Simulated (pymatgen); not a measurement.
# FeH₂O₂: X-ray and neutron lines compared

FeH₂O₂, monoclinic, space group C2 (No. 5); a = 5.739 Å, b = 3.302 Å, c = 4.648 Å and β = 95.3° (computed by DFT). Both patterns were computed from this one structure by kinematic theory, for X-rays of 1.39222 Å and neutrons of 1 Å (nuclear scattering alone). The axis d doesn’t depend on the wavelength, so lines of the same planes stand at the same place.

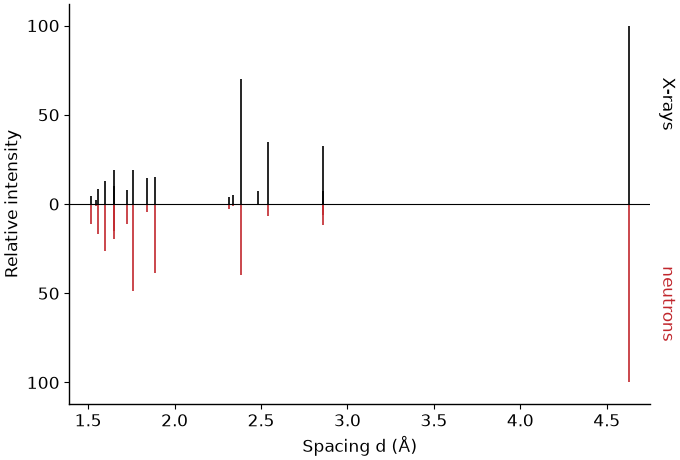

(001), at d = 4.628 Å, is the strongest line with both in the range shown. (112) goes from 19 % with X-rays to 49 % with neutrons. (111) goes from 70 % with X-rays to 40 % with neutrons. X-rays scatter from electrons, so Fe with 26 of them outweighs H with 1, and the atoms' scattering falls off towards small d. Neutrons scatter from nuclei, without such a fall-off, and with scattering lengths that have nothing to do with the number of electrons: 9.4 fm for Fe, 5.8 fm for O and −3.7 fm for H. The negative sign of H means a phase opposite to that of the other nuclei. The X-ray pattern was computed with B factors of 0.4 to 0.5 Å², the neutron pattern with the atoms at rest. Both patterns are scaled to their strongest line in the range shown; lines under about 0.5 % are missing. The run says nothing on whether this crystal structure is the stable one.

What the underlying runs cost (pymatgen, FeH2O2), all on 1 thread of Arm Neoverse V2, shared host:

| run | wall time |
| --- | --- |
| X-ray powder pattern | 1.2 s |
| neutron powder pattern | 1.2 s |
